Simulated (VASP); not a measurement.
# Where the states of Ge₂Sb₂Te₅ lie

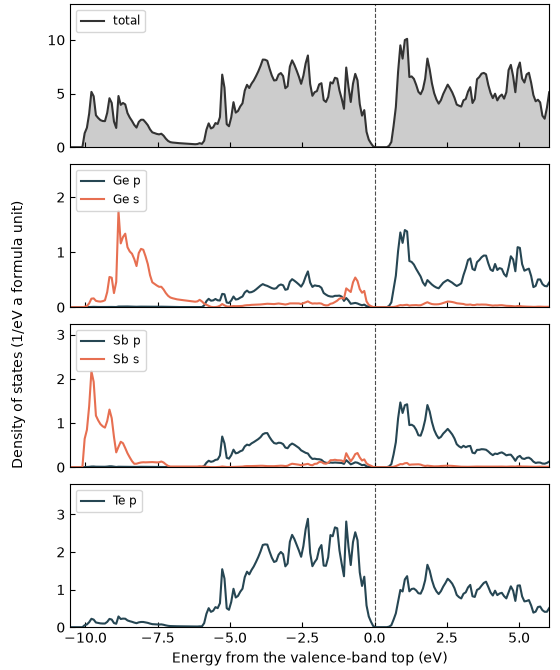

Ge₂Sb₂Te₅, trigonal, space group P3̄m1 (No. 164), with a = 4.242 Å and c = 17.389 Å. Computed with r²SCAN+rVV10 in VASP (8 × 8 × 2 k-points). Zero is the top of the valence band.

A gap of 0.43 eV parts the filled from the empty states on this mesh. From about −10.0 eV up to zero the filled states follow one another without a break and hold 38 electrons a formula unit. The run's other 30 electrons a formula unit lie deeper. Gaps from r²SCAN tend to be too small. The curves by orbital count only what lies inside spheres round the atoms. No spin–orbit coupling is included, which for Te and Sb changes the states noticeably. Whether Ge₂Sb₂Te₅ takes this structure at room conditions isn't tested here.

Run time: 3.2 min on 8 MPI ranks of Intel Xeon 6975P-C (Granite Rapids), shared host (VASP, SCF and DOS, r2SCAN+rVV10, Ge2Sb2Te5, 9 atoms, k-mesh 8×8×2, cutoff 410 eV).
